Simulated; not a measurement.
# Band extrema and thermoelectric coefficients of WS2, part 2 of 3

Wanted: the gap, valleys, effective masses and constant-relaxation-time transport of WS2.

DFT PBEsol, scalar-relativistic, plane waves, PAW; PAW set soft_1.

So far, gap on the ground-state mesh (eV): step 2 (a first look on a coarse mesh) 1.78; step 3 (relaxing cell and atoms, k-mesh 12×12×2, smearing width 0.02 eV) 1.94. The relaxed cell has a = 3.146, c = 16.954 Å (conventional setting).

## 5. Band mesh and path

Transport needs the bands over the whole zone. They are solved at fixed density on 18×18×4 points, with empty bands.

Contents of input.yaml:

```yaml
crystal:
  lattice:
    - [3.1457748409, 0.0, 0.0]
    - [-1.5728874204, 2.7243209268, 0.0]
    - [0.0, 0.0, 16.9544372557]
  atoms:
    - { symbol: W, position: [0.0, 0.0, 0.0] }
    - { symbol: S, position: [0.3333333333, 0.6666666667, 0.9075830683] }
    - { symbol: S, position: [0.3333333333, 0.6666666667, 0.0924169317] }
kpoints:
  mp_grid: { grid: [12, 12, 2] }
  band_path:
    path:
      - [[0.0, 0.0, 0.0], [0.5, 0.0, 0.0], [0.33333333, 0.33333333, 0.0], [0.0, 0.0, 0.0], [0.0, 0.0, 0.5], [0.5, 0.0, 0.5], [0.33333333, 0.33333333, 0.5], [0.0, 0.0, 0.5]]
      - [[0.5, 0.0, 0.5], [0.5, 0.0, 0.0]]
      - [[0.33333333, 0.33333333, 0.5], [0.33333333, 0.33333333, 0.0]]
    npoints: 8
hamiltonian:
  xc: pbesol
  pseudopotentials: { kind: paw, paw: { folder: soft_1 }, xc_functional: pbe }
scf:
  occupations: { method: gaussian, width: 0.01 }
  n_extra_bands: 9
output:
  eigenvalues: true
  boltztrap: { nscf_kmesh: [18, 18, 4] }
checkpoint:
  read: start.run
  write: ck
  compress: false
  write_wavefunctions: false
  write_every: 100000
```

The run is started by

```bash
$ dft run input.yaml --threads 4 --pin off --max-ram 10240MiB --backend cpu --events-out ev --progress --plain --runs-dir out
```

Numbers of over 12 decimals in the logs are rounded to 6 here.

What it wrote:

```text
Warning: checkpoint.read: basis.xc_grid differs: saved 2, current 1 (points along each axis for each point of the dense box; where the key is left out runs that use forces, runs that use the stress, dielectric runs by a finite field, finite-displacement phonons, runs of phonons.displacement_patterns under a GGA or a meta-GGA, phonons by method: dfpt, dielectric runs by the response, runs on support functions, runs on [...]
[...]
Crystal: 3 atoms, lattice volume = 145.301 Å³
Basis set: ecut = 420 eV, 2841 PW (Γ)
Bands: 22, of which v1, the nominal top of the filled ones, is band 13 counted from 1 (12 counted from 0)
Symmetry: 12 space group operations
[...]
k-points: 38 of 288 (time reversal used)
[...]
SCF iter   3: F=-12030.069993 eV  HF=-12030.069993 eV  |F-HF|=3.09e-10  |Δ(HF+E_count)|=  6.06e-10  Δρ=4.93e-7  dr2=4.12e-10  ethr=5.92e-12  ⟨swp⟩=1.0  Hψ=2055  notcnv=0
SCF 1 converged in 3 iterations: F = -12030.069993 eV  dr2 = 4.12e-10
[...]
NSCF: frozen V_eff on 75 k-points
[...]
SCF converged after 3 iterations
Free energy (F): -12030.069993 eV
[...]
Internal energy: -12030.069993 eV  (E = F + TS)
E sigma→0 (E₀):  -12030.069993 eV
Fermi energy:    1.334763 eV
[...]
--- Band table (eV; the first three rows and the last of 38) ---
  k-point 0: bands = [... 9 lower, -1.8163, -1.2038, -1.2038, 0.2405, 3.3567, 3.3567, 3.5339, 3.5339, ... 5 higher]
  k-point 1: bands = [... 9 lower, -1.8163, -1.2038, -1.2038, 0.2405, 3.3567, 3.3567, 3.5340, 3.5340, ... 5 higher]
  k-point 2: bands = [... 9 lower, -2.2099, -1.3932, -1.0193, 0.1916, 3.2209, 3.2457, 3.4233, 3.5806, ... 5 higher]
  k-point 37: bands = [... 9 lower, -3.5328, -2.9426, -2.0343, 0.3661, 2.3034, 3.6712, 4.5335, 6.1358, ... 5 higher]
```

Elapsed: 13 s, on 4 threads of Arm Neoverse V1, shared host; peak memory 0.5 GiB; 51 s of CPU time.

Electronic bands along the path, in eV, zero at the Fermi level of the run; v1 is the highest filled band, c1 the lowest empty one:

```csv
point,v4,v3,v2,v1,c1,c2,c3,c4
Γ,-3.15,-2.54,-2.54,-1.09,2.02,2.02,2.20,2.20
M,-4.41,-3.14,-2.15,-1.92,2.04,2.46,3.10,3.89
K,-4.87,-4.28,-3.37,-0.97,0.97,2.34,3.20,4.80
Γ,-3.15,-2.54,-2.54,-1.09,2.02,2.02,2.20,2.20
A,-3.15,-2.54,-2.54,-1.09,2.02,2.02,2.20,2.20
L,-4.41,-3.14,-2.15,-1.92,2.04,2.46,3.10,3.89
H,-4.87,-4.28,-3.37,-0.97,0.97,2.34,3.20,4.80
A,-3.15,-2.54,-2.54,-1.09,2.02,2.02,2.20,2.20
jump to L,-4.41,-3.14,-2.15,-1.92,2.04,2.46,3.10,3.89
M,-4.41,-3.14,-2.15,-1.92,2.04,2.46,3.10,3.89
jump to H,-4.87,-4.28,-3.37,-0.97,0.97,2.34,3.20,4.80
K,-4.87,-4.28,-3.37,-0.97,0.97,2.34,3.20,4.80
```

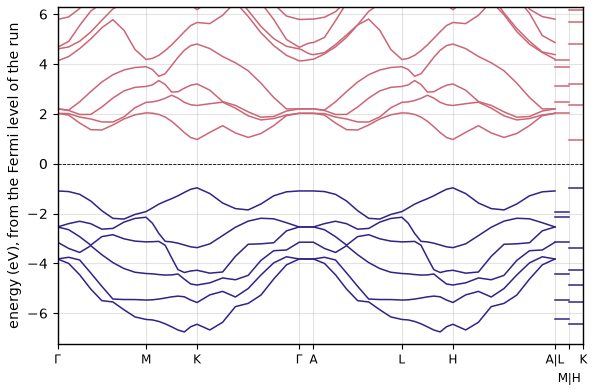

Electronic bands along the path; lines of filled and empty bands in two colours.

On this path the gap is direct, 1.94 eV, with the valence top at K and the conduction bottom at K.

## 6. Search between mesh points

An extremum need not lie on a mesh point. Small steps around each candidate give slope and curvature, and a Newton step moves towards the true extremum.

input.yaml, the sections that differ from step 5:

```yaml
kpoints:
  mp_grid: { grid: [12, 12, 2] }
output:
  eigenvalues: true
  eigenstates:
    kpoints:
      - [0.166666667, 0.166666667, 0.0]
      - [0.189859525, 0.155070238, 0.0]
      - [0.166666667, 0.186752271, 0.0]
      - [0.166666667, 0.166666667, 0.125]
      - [0.183066494, 0.17266942, 0.0]
      - [0.183066494, 0.144264086, 0.0]
      - [0.183066494, 0.158466753, 0.088388348]
      - [0.183066494, 0.158466753, -0.088388348]
      - [0.166666667, 0.180869334, 0.088388348]
      - [0.166666667, 0.180869334, -0.088388348]
      - [0.143473809, 0.178263096, 0.0]
      - [0.166666667, 0.146581062, 0.0]
      - [0.166666667, 0.166666667, -0.125]
      - [0.15026684, 0.160663913, 0.0]
      - [0.15026684, 0.189069247, 0.0]
      - [0.15026684, 0.17486658, -0.088388348]
      - [0.15026684, 0.17486658, 0.088388348]
      - [0.166666667, 0.152464, -0.088388348]
      - [0.166666667, 0.152464, 0.088388348]
# crystal, hamiltonian, scf, checkpoint: as in step 5
```

What it wrote:

```text
[...]
Crystal: 3 atoms, lattice volume = 145.301 Å³
Basis set: ecut = 420 eV, 2841 PW (Γ)
Bands: 22, of which v1, the nominal top of the filled ones, is band 13 counted from 1 (12 counted from 0)
Symmetry: 12 space group operations
[...]
k-points: 38 of 288 (time reversal used)
[...]
SCF iter   3: F=-12030.069993 eV  HF=-12030.069993 eV  |F-HF|=3.09e-10  |Δ(HF+E_count)|=  6.06e-10  Δρ=4.93e-7  dr2=4.12e-10  ethr=5.92e-12  ⟨swp⟩=1.0  Hψ=2055  notcnv=0
SCF 1 converged in 3 iterations: F = -12030.069993 eV  dr2 = 4.12e-10
[...]
SCF converged after 3 iterations
Free energy (F): -12030.069993 eV
[...]
Internal energy: -12030.069993 eV  (E = F + TS)
E sigma→0 (E₀):  -12030.069993 eV
Fermi energy:    1.334763 eV
[...]
--- Band table (eV; the first three rows and the last of 38) ---
  k-point 0: bands = [... 9 lower, -1.8163, -1.2038, -1.2038, 0.2405, 3.3567, 3.3567, 3.5339, 3.5339, ... 5 higher]
  k-point 1: bands = [... 9 lower, -1.8163, -1.2038, -1.2038, 0.2405, 3.3567, 3.3567, 3.5340, 3.5340, ... 5 higher]
  k-point 2: bands = [... 9 lower, -2.2099, -1.3932, -1.0193, 0.1916, 3.2209, 3.2457, 3.4233, 3.5806, ... 5 higher]
  k-point 37: bands = [... 9 lower, -3.5328, -2.9426, -2.0343, 0.3661, 2.3034, 3.6712, 4.5335, 6.1358, ... 5 higher]
```

Run time: 4.3 s. Hardware: 4 threads; peak memory 0.43 GiB; 16 s of CPU time.

## 7. Effective masses

Central differences along 13 directions give the curvature at each extremum. Two step lengths are used, which the caption names.

input.yaml, the sections that differ from step 6:

```yaml
output:
  eigenvalues: true
  eigenstates:
    kpoints:
      - [0.333333333, 0.333333333, 0.0]
      - [0.337338658, 0.331330671, 0.0]
      - [0.333333333, 0.336802046, 0.0]
      - [0.333333333, 0.333333333, 0.02158706]
      - [0.336165526, 0.334369988, 0.0]
      - [0.336165526, 0.329464487, 0.0]
      - [0.336165526, 0.331917237, 0.015264356]
      - [0.336165526, 0.331917237, -0.015264356]
      [... 257 more points cut here ...]
# crystal, kpoints, hamiltonian, scf, checkpoint: as in step 6
```

What it wrote:

```text
[...]
Crystal: 3 atoms, lattice volume = 145.301 Å³
Basis set: ecut = 420 eV, 2841 PW (Γ)
Bands: 22, of which v1, the nominal top of the filled ones, is band 13 counted from 1 (12 counted from 0)
Symmetry: 12 space group operations
[...]
k-points: 38 of 288 (time reversal used)
[...]
SCF iter   3: F=-12030.069993 eV  HF=-12030.069993 eV  |F-HF|=3.09e-10  |Δ(HF+E_count)|=  6.06e-10  Δρ=4.93e-7  dr2=4.12e-10  ethr=5.92e-12  ⟨swp⟩=1.0  Hψ=2055  notcnv=0
SCF 1 converged in 3 iterations: F = -12030.069993 eV  dr2 = 4.12e-10
[...]
SCF converged after 3 iterations
Free energy (F): -12030.069993 eV
[...]
Internal energy: -12030.069993 eV  (E = F + TS)
E sigma→0 (E₀):  -12030.069993 eV
Fermi energy:    1.334763 eV
[...]
--- Band table (eV; the first three rows and the last of 38) ---
  k-point 0: bands = [... 9 lower, -1.8163, -1.2038, -1.2038, 0.2405, 3.3567, 3.3567, 3.5339, 3.5339, ... 5 higher]
  k-point 1: bands = [... 9 lower, -1.8163, -1.2038, -1.2038, 0.2405, 3.3567, 3.3567, 3.5340, 3.5340, ... 5 higher]
  k-point 2: bands = [... 9 lower, -2.2099, -1.3932, -1.0193, 0.1916, 3.2209, 3.2457, 3.4233, 3.5806, ... 5 higher]
  k-point 37: bands = [... 9 lower, -3.5328, -2.9426, -2.0343, 0.3661, 2.3034, 3.6712, 4.5335, 6.1358, ... 5 higher]
```

Wall time 23 s (4 threads); peak memory 0.71 GiB; 93 s of CPU time.

This step gave:

```yaml
gap: 1.937 eV
least_direct_gap_at_the_extrema: 1.937 eV
```

Principal masses from central differences at 0.008 and 0.03 1/Å; none where several bands meet, where no mass tensor could be fitted or where the gap at the point is too small for a parabola; further search points (duplicates, points on the flank of a listed extremum, points without a mass tensor) are left out. Band extrema:

```csv
band,point,k1,k2,k3,valleys in the zone,degeneracy,E - E_VBM (eV),direct gap there (eV),m1 (m_e),m2 (m_e),m3 (m_e),DOS mass of one valley (m_e),conductivity mass (m_e),non-parabolicity (1/eV)
conduction,K,0.3333,0.3333,0,2,1,1.937,1.937,-,-,-,-,-,-
conduction,H,0.3333,0.3333,-0.5,2,1,1.937,1.937,-,-,-,-,-,-
valence,H,0.3333,0.3333,-0.5,2,1,0,1.937,-,-,-,-,-,-
valence,A,0,0,-0.5,1,1,-0.1256,3.116,-,-,-,-,-,-
```

Cartesian directions of the cell. Directional masses, by row:

```csv
band,point,branch from the edge,offset from the edge (eV),m along 100 (m_e),m along 010 (m_e),m along 001 (m_e),m along 110 (m_e),m along 101 (m_e),m along 011 (m_e),m along 111 (m_e)
conduction,K,1,0,0.298,0.298,-,0.298,0.593,0.594,0.446
conduction,H,1,0,0.298,0.298,-,0.299,0.597,0.597,0.448
valence,H,1,0,0.401,0.401,-,0.401,0.808,0.808,0.602
valence,A,1,0,3.58,3.59,-,3.59,7.07,7.1,5.34
```

Band alignment, in eV, zero at the valence-band maximum:

```
                     energy (eV)
       conduction K         1.94
       conduction H         1.94
conduction Γ-K 0.50         2.02
          valence H         0.00
          valence A        -0.13
```

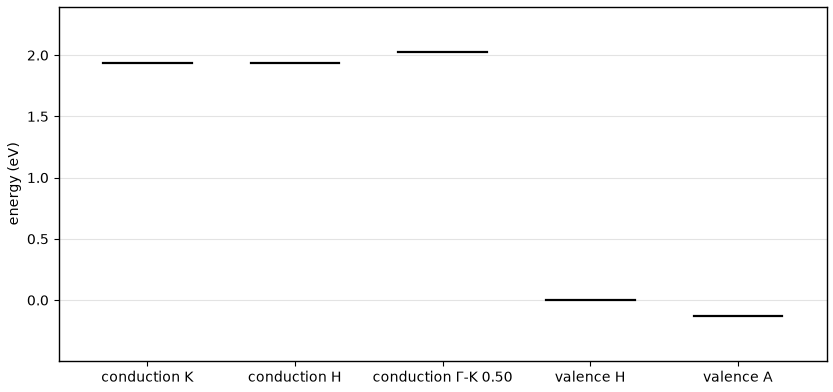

Band alignment.

The refined gap is 1.937 eV, within a few meV of the value on the ground-state mesh. Spin–orbit coupling is left out, and with these heavy atoms it can move the edges and change the masses.

(Part 2 of 3 ends here.)

[Launcher and loader lines and one remark on files are left out of these logs.]

[Logs are printed without paths, hosts, clocks, repeated set-up lines and the standing remarks that a program may print on its own settings, such as how far it seeks lower states.]

[Hosts, paths, dates, database ids (printed as entryN), source tags and the programs' standing remarks are cut or masked in the printed files.]
